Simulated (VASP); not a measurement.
# Electron bands of YB₆

YB₆ in the cubic space group Pm3̄m, a = 4.088 Å. The plot shows bands taken from an r²SCAN calculation by VASP (7 × 7 × 7 k-points). Dots are the computed points. Zero is the Fermi level.

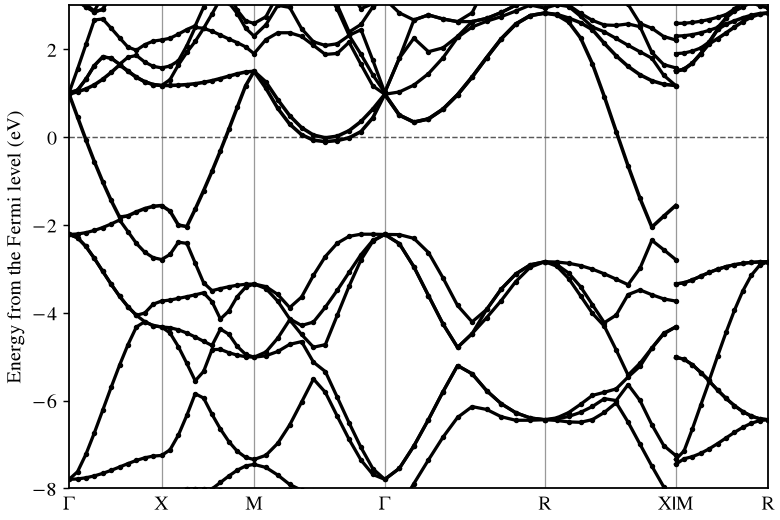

Two bands cross the Fermi level on these lines, so there is no gap. The lowest of them runs from −2.05 eV between X and R (about 18 % of the way from X) to 2.83 eV at R. Another, higher up, runs from −0.01 eV between Γ and M (about 45 % of the way from Γ) to 2.83 eV at R.

Cost of the run (VASP, SCF and bands, r2SCAN+rVV10, YB6, 7 atoms, k-mesh 7×7×7, cutoff 420 eV): 58 s of wall time on 4 MPI ranks of AMD EPYC 7R43 (Zen 3), shared host.
